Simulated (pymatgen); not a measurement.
# What a change of the lattice constants does to the lines of SrTiS₃

SrTiS₃ in the hexagonal space group P6₃/mmc, a = 6.622 Å and c = 5.812 Å (computed by DFT). Kinematic patterns for Cu Kα radiation (1.5418 Å), computed for this cell and for copies with all axes scaled by −2.0 % and +2.0 %.

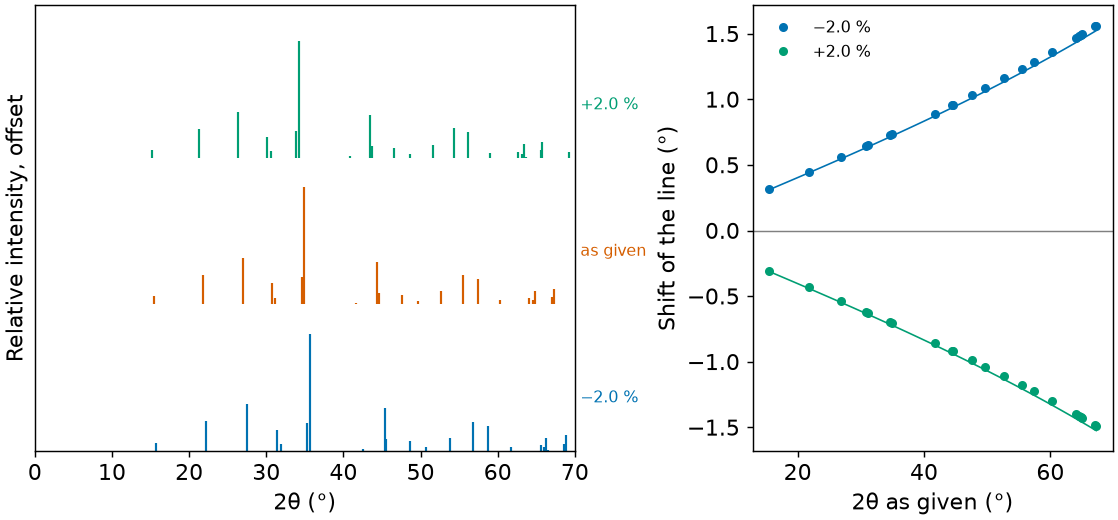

When every axis shrinks by 2.0 %, (100) at 15.45° moves by 0.32° and (401) at 67.26° by 1.56°. Differentiating Bragg's law gives Δ(2θ) = −2 tan θ · Δd/d (the curves on the right), so the same strain shifts lines at high angles most. That's why lattice constants are best taken from them. The run says nothing on whether this crystal structure is the stable one.

What the underlying runs cost (pymatgen, X-ray powder pattern, SrTiS3): 3 runs, 1.3 s each, on 1 thread of Arm Neoverse V2, shared host.
